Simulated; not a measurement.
# Charge states of V_F(1) in YF₃

An F vacancy (V_F(1)) in YF₃ (Pnma), in a supercell of 64 atoms. The total energies were computed with LDA. The number in brackets tells inequivalent sites apart, in the order of the run's input. Zero on the horizontal axis is the valence edge.

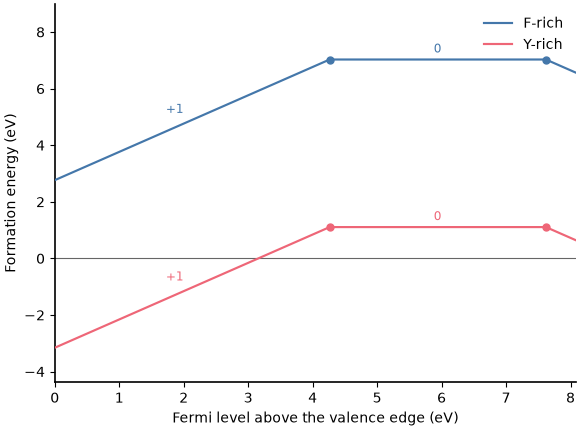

From the valence edge to the conduction edge the lowest charge state goes +1 → 0 → −1. The transition levels are ε(+1/0) = 4.26 eV and ε(0/−1) = 7.62 eV above the valence edge. Going from F-rich to Y-rich conditions lowers all formation energies by 5.92 eV and leaves the transition levels where they are. Under Y-rich conditions the energy falls below zero for some positions of the Fermi level, where the crystal would take up the defect by itself. Compounds other than the host aren't considered in these limits. Charge states from +1 to −1 were run. Charged states carry corrections for the periodic images and the potential's zero, of up to 0.85 eV. The gap of 8.08 eV is that of LDA, which is as a rule too small; with a hybrid functional levels can move by an eV or more too.

Measured cost of this study's runs, whether or not they are used above, all on 4 threads of Arm Neoverse V1, shared host:

| run | level | formula | atoms | charge | k-mesh | cutoff | runs | wall time |
| --- | --- | --- | --- | --- | --- | --- | --- | --- |
| cell relaxation | LDA | YF3 | 16 | 0 | 5×4×7 | 420 eV | 1 | 60 s |
| DFPT phonons | LDA | YF3 | 16 | 0 | 4×4×6 | 420 eV | 1 | 8.2 min |
| SCF | LDA | Y16F47 | 63 | -1 | 1×1×1 | 420 eV | 2 | 18 to 21 s each |
| SCF | LDA, spin-polarised | Y16F47 | 63 | 0 | 1×1×1 | 420 eV | 1 | 36 s |
| SCF | LDA | Y16F47 | 63 | +1 | 1×1×1 | 420 eV | 2 | 16 to 19 s each |
| SCF | LDA | YF3 | 32 | 0 | 1×1×2 | 420 eV | 1 | 4.2 s |
| SCF and fields at the nuclei | LDA, spin-polarised | Y16F47 | 63 | 0 | 1×1×1 | 420 eV | 1 | 45 s |
| SCF and bands | LDA | YF3 | 32 | 0 | 1×1×2 | 420 eV | 1 | 7.7 min |
| place-levels (post-processing) | LDA | Y16F47 | 63 | 0 | – | – | 1 | 0.12 s |

Each time is that of one step. Some steps read the files of earlier runs, which need not all be listed here.
